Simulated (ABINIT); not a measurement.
## Run report: Cl, G0W0 calculation (part 1 of 3)

- system: Cl (Cmce, 4 atoms in the cell)
- method: Kohn-Sham DFT of a periodic cell, PBE, PseudoDojo NC SR PBE v0.4.1 standard, G0W0, no spin polarisation (ABINIT 10.8.3)

The structure derives from an entry of the Crystallography Open Database.

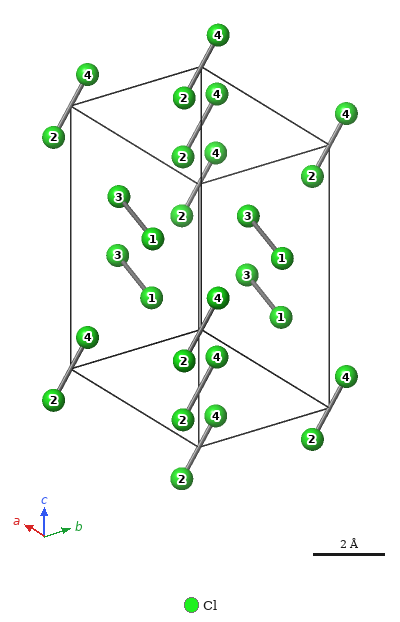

Figure 1. The structure as given in the input (ball-and-stick view of the cell 2 times as large as that of the calculation, set on its symmetry axes, seen at an oblique angle; atoms are numbered from 1 in the order of the input). An atom can appear more than once, as a periodic image. Near neighbours in the periodic cell (some may lie outside the picture): Cl has 1 Cl at 2.02 Å.

**Summary**

| quantity | value |
| --- | --- |
| outcome | converged |
| space group (tolerance 0.01 Å) | Cmce (64) |
| electrons treated | 28 |
| quasiparticle gap | 6.01 eV |
| gap on the k-point mesh | 2.47 eV |
| hardware | 4 threads of Intel Xeon @ 2.90GHz (Ice Lake), 128 GiB of memory available, shared host |

Further notes kept with the run: Slow version without MPI-IO support. Processors send data to master. Points of doubt noted for this run: k mesh coarse for many body.

**Input**
```
# Datasets
ndtset 4

# Pseudopotentials
pp_dirpath "./"
pseudos "Cl.upf"

# Structure
acell 7.307530852 7.307530852 15.5146514832
rprim
     0.8132964174    -0.5818495832     0.0000000000
     0.8132964174     0.5818495832     0.0000000000
     0.0000000000     0.0000000000     1.0000000000
ntypat 1
znucl 17
natom 4
typat 1 1 1 1
chkprim 0
chksymtnons 0
tolsym 1.0e-6
xred
   0.3700000000   0.6300000000   0.4000000000
   0.1300000000   0.8700000000   0.9000000000
   0.6300000000   0.3700000000   0.6000000000
   0.8700000000   0.1300000000   0.1000000000

# Plane-wave basis
ecut 22.0

# k points
kptopt 1
ngkpt 4 4 2
nshiftk 1
shiftk 0.0 0.0 0.0
istwfk *1

# Exchange and correlation
ixc 11

# Bands and occupations
occopt 1

# SCF cycle
nstep 80
diemac 6.0

# Output
iomode 3
prteig 0
prtebands 0

# Dataset 1: ground state
nband1 14
tolvrs1 1.0e-12
prtden1 1
prtwf1 0

# Dataset 2: empty bands at fixed density
iscf2 -2
getden2 1
nband2 176
nbdbuf2 16
tolwfr2 1.0e-12
nstep2 120
prtden2 0

# Dataset 3: screening
optdriver3 3
getwfk3 2
nband3 160
ecuteps3 5.0
ecutwfn3 16.0
inclvkb3 2
gwcalctyp3 1
nfreqim3 12

# Dataset 4: self-energy
optdriver4 4
getwfk4 2
nband4 160
ecuteps4 5.0
ecutsigx4 22.0
ecutwfn4 22.0
symsigma4 1
getscr4 3
gwcalctyp4 1
nomegasi4 10
omegasimax4 20.0 eV
gw_qprange4 0
```

Command:
```bash
mpirun --bind-to none -np 4 abinit run.abi > log 2>&1
```

**What the program printed**
```
.Version 10.8.3 of ABINIT
 DATASET    1 : space group Cm c a (# 64); Bravais oC (1-face-center ortho.)
================================================================================
 Values of the parameters that define the memory need for DATASET  1.
     intxc =       0    ionmov =       0      iscf =       7    lmnmax =       6
     lnmax =       6     mgfft =      72  mpssoang =       3    mqgrid =    3276
     natom =       4  nloc_mem =       1    nspden =       1   nspinor =       1
    nsppol =       1      nsym =       8    n1xccc =    2501    ntypat =       1
    occopt =       1   xclevel =       2
       mpw =        3874          nfft =       73728          nkpt =          14
================================================================================
================================================================================

 DATASET    2 : space group Cm c a (# 64); Bravais oC (1-face-center ortho.)
================================================================================
 Values of the parameters that define the memory need for DATASET  2.
     intxc =       0    ionmov =       0      iscf =      -2    lmnmax =       6
     lnmax =       6     mgfft =      72  mpssoang =       3    mqgrid =    3276
     natom =       4  nloc_mem =       1    nspden =       1   nspinor =       1
    nsppol =       1      nsym =       8    n1xccc =    2501    ntypat =       1
    occopt =       1   xclevel =       2
       mpw =        3874          nfft =       73728          nkpt =          14
================================================================================
================================================================================

 DATASET    3 : space group Cm c a (# 64); Bravais oC (1-face-center ortho.)
================================================================================
 Values of the parameters that define the memory need for DATASET  3.
     intxc =       0    ionmov =       0      iscf =       7    lmnmax =       6
     lnmax =       6     mgfft =      60  mpssoang =       3    mqgrid =    3001
     natom =       4  nloc_mem =       1    nspden =       1   nspinor =       1
    nsppol =       1      nsym =       8    n1xccc =    2501    ntypat =       1
    occopt =       1   xclevel =       2
       mpw =        2415          nfft =       54000          nkpt =          14
================================================================================
================================================================================

 DATASET    4 : space group Cm c a (# 64); Bravais oC (1-face-center ortho.)
================================================================================
 Values of the parameters that define the memory need for DATASET  4.
     intxc =       0    ionmov =       0      iscf =       7    lmnmax =       6
     lnmax =       6     mgfft =      72  mpssoang =       3    mqgrid =    3276
     natom =       4  nloc_mem =       1    nspden =       1   nspinor =       1
    nsppol =       1      nsym =       8    n1xccc =    2501    ntypat =       1
    occopt =       1   xclevel =       2
       mpw =        3874          nfft =       73728          nkpt =          14
================================================================================
================================================================================

--------------------------------------------------------------------------------
------------- Echo of variables that govern the present computation ------------
--------------------------------------------------------------------------------
 -outvars: echo values of preprocessed input variables --------
            acell      7.3075308520E+00  7.3075308520E+00  1.5514651483E+01 Bohr
              amu      3.54527000E+01
          chkprim           0
      chksymtnons           0
           diemac      6.00000000E+00
             ecut1     2.20000000E+01 Hartree
             ecut2     2.20000000E+01 Hartree
             ecut3     1.60000000E+01 Hartree
             ecut4     2.20000000E+01 Hartree
          ecuteps1     0.00000000E+00 Hartree
          ecuteps2     0.00000000E+00 Hartree
          ecuteps3     5.00000000E+00 Hartree
          ecuteps4     5.00000000E+00 Hartree
         ecutsigx1     0.00000000E+00 Hartree
         ecutsigx2     0.00000000E+00 Hartree
         ecutsigx3     0.00000000E+00 Hartree
         ecutsigx4     2.20000000E+01 Hartree
          ecutwfn1     0.00000000E+00 Hartree
          ecutwfn2     0.00000000E+00 Hartree
          ecutwfn3     1.60000000E+01 Hartree
          ecutwfn4     2.20000000E+01 Hartree
           getden1          0
           getden2          1
           getden3          0
           getden4          0
           getscr1          0
           getscr2          0
           getscr3          0
           getscr4          3
           getwfk1          0
           getwfk2          0
           getwfk3          2
           getwfk4          2
        gwcalctyp1          0
        gwcalctyp2          0
        gwcalctyp3          1
        gwcalctyp4          1
             iscf1          7
             iscf2         -2
             iscf3          7
             iscf4          7
              ixc          11
           jdtset        1    2    3    4
         kptrlatt        4    0    0      0    4    0      0    0    2
          kptrlen      2.92301234E+01
            natom           4
            nband1         14
            nband2        176
            nband3        160
            nband4        160
           nbdbuf1          0
           nbdbuf2         16
           nbdbuf3          0
           nbdbuf4          0
           ndtset           4
          nfreqim1         -1
          nfreqim2         -1
          nfreqim3         12
          nfreqim4         -1
            ngfft1         32      32      72
            ngfft2         32      32      72
            ngfft3         30      30      60
            ngfft4         32      32      72
             nkpt          14
         nomegasi1         12
         nomegasi2         12
         nomegasi3         12
         nomegasi4         10
           npweps1          0
           npweps2          0
           npweps3        407
           npweps4        407
          npwsigx1          0
          npwsigx2          0
          npwsigx3          0
          npwsigx4       3861
            nstep1         80
            nstep2        120
            nstep3         80
            nstep4         80
             nsym           8
           ntypat           1
       omegasimax1     1.83746611E+00 Hartree
       omegasimax2     1.83746611E+00 Hartree
       omegasimax3     1.83746611E+00 Hartree
       omegasimax4     7.34986444E-01 Hartree
        optdriver1          0
        optdriver2          0
        optdriver3          3
        optdriver4          4
           prtden1          1
           prtden2          0
           prtden3          1
           prtden4          1
        prtebands           0
           prteig           0
            prtwf1          0
            prtwf2          1
            prtwf3          1
            prtwf4          1
            rprim      8.1329641740E-01 -5.8184958320E-01  0.0000000000E+00
                       8.1329641740E-01  5.8184958320E-01  0.0000000000E+00
                       0.0000000000E+00  0.0000000000E+00  1.0000000000E+00
          spgroup          64
           tolsym      1.00000000E-06
           tolvrs1     1.00000000E-12
           tolvrs2     0.00000000E+00
           tolvrs3     0.00000000E+00
           tolvrs4     0.00000000E+00
           tolwfr1     0.00000000E+00
           tolwfr2     1.00000000E-12
           tolwfr3     0.00000000E+00
           tolwfr4     0.00000000E+00
            typat      1  1  1  1
           xangst      3.1449999979E+00  5.8499999961E-01  3.2839999978E+00
                       3.1449999979E+00  1.6649999989E+00  7.3889999950E+00
                       3.1449999979E+00 -5.8499999961E-01  4.9259999967E+00
                       3.1449999979E+00 -1.6649999989E+00  8.2099999944E-01
            xcart      5.9431886620E+00  1.1054897829E+00  6.2058605933E+00
                       5.9431886620E+00  3.1463939975E+00  1.3963186335E+01
                       5.9431886620E+00 -1.1054897829E+00  9.3087908899E+00
                       5.9431886620E+00 -3.1463939975E+00  1.5514651483E+00
             xred      3.7000000000E-01  6.3000000000E-01  4.0000000000E-01
                       1.3000000000E-01  8.7000000000E-01  9.0000000000E-01
                       6.3000000000E-01  3.7000000000E-01  6.0000000000E-01
                       8.7000000000E-01  1.3000000000E-01  1.0000000000E-01
            znucl       17.00000

================================================================================

 chkinp: Checking input parameters for consistency, jdtset=   1.

 chkinp: Checking input parameters for consistency, jdtset=   2.

 chkinp: Checking input parameters for consistency, jdtset=   3.

 chkinp: Checking input parameters for consistency, jdtset=   4.

================================================================================
== DATASET  1 ==================================================================

--- !DatasetInfo
iteration_state: {dtset: 1, }
dimensions: {natom: 4, nkpt: 14, mband: 14, nsppol: 1, nspinor: 1, nspden: 1, mpw: 3874, }
cutoff_energies: {ecut:  22.0, pawecutdg:  -1.0, }
electrons: {nelect:   2.80000000E+01, charge:   0.00000000E+00, occopt:   1.00000000E+00, tsmear:   1.00000000E-02, }
meta: {optdriver: 0, ionmov: 0, optcell: 0, iscf: 7, paral_kgb: 0, }
...

 Exchange-correlation functional for the present dataset will be:
  GGA: Perdew-Burke-Ernzerhof functional - ixc=11
  J.P.Perdew, K.Burke, M.Ernzerhof, PRL 77, 3865 (1996)

 Real(R)+Recip(G) space primitive vectors, cartesian coordinates (Bohr,Bohr^-1):
 R(1)=  5.9431887 -4.2518838  0.0000000  G(1)=  0.0841299 -0.1175949  0.0000000
 R(2)=  5.9431887  4.2518838  0.0000000  G(2)=  0.0841299  0.1175949  0.0000000
 R(3)=  0.0000000  0.0000000 15.5146515  G(3)=  0.0000000  0.0000000  0.0644552
 Unit cell volume ucvol=  7.8410265E+02 bohr^3
 Angles (23,13,12)=  9.00000000E+01  9.00000000E+01  7.11614758E+01 degrees

 getcut: wavevector=  0.0000  0.0000  0.0000  ngfft=  32  32  72
         ecut(hartree)=     22.000   => boxcut(ratio)=   2.07410

--- Pseudopotential description ------------------------------------------------
- pspini: atom type   1  psp file is ./Cl.upf
  17.00000   7.00000  171031                  znucl, zion, pspdat
12 -101130 2 -1 1028                          pspcod,pspxc,lmax,lloc,mmax
     nproj     2     2     2

   1.02230970E+03                                ecore*ucvol(ha*bohr**3)
--------------------------------------------------------------------------------

================================================================================

--- !BeginCycle
iteration_state: {dtset: 1, }
solver: {iscf: 7, nstep: 80, nline: 4, wfoptalg: 0, }
tolerances: {tolvrs: 1.00E-12, }
...

     iter   Etot(hartree)      deltaE(h)  residm     vres2
 ETOT  1  -65.527028795010    -6.553E+01 3.463E-02 1.436E+01
 ETOT  2  -65.587814505784    -6.079E-02 9.634E-05 1.777E+00
 ETOT  3  -65.588288410531    -4.739E-04 1.175E-05 1.383E-01
 ETOT  4  -65.588341731484    -5.332E-05 2.075E-06 3.463E-02
 ETOT  5  -65.588350901264    -9.170E-06 1.381E-07 1.074E-03
 ETOT  6  -65.588351052199    -1.509E-07 7.387E-09 2.936E-05
 ETOT  7  -65.588351060262    -8.063E-09 3.033E-10 1.848E-06
 ETOT  8  -65.588351061186    -9.241E-10 4.717E-11 8.649E-08
 ETOT  9  -65.588351061236    -5.001E-11 3.146E-12 3.034E-09
 ETOT 10  -65.588351061239    -2.984E-12 3.946E-13 3.001E-10
 ETOT 11  -65.588351061238     1.705E-13 1.793E-14 1.781E-11
 ETOT 12  -65.588351061239    -1.279E-13 3.006E-15 5.025E-13

 At SCF step   12       vres2   =  5.02E-13 < tolvrs=  1.00E-12 =>converged.

 Cartesian components of stress tensor (hartree/bohr^3)
  sigma(1 1)= -2.68971094E-05  sigma(3 2)=  0.00000000E+00
  sigma(2 2)=  5.26784623E-07  sigma(3 1)=  0.00000000E+00
  sigma(3 3)=  6.60980947E-06  sigma(2 1)=  0.00000000E+00
```
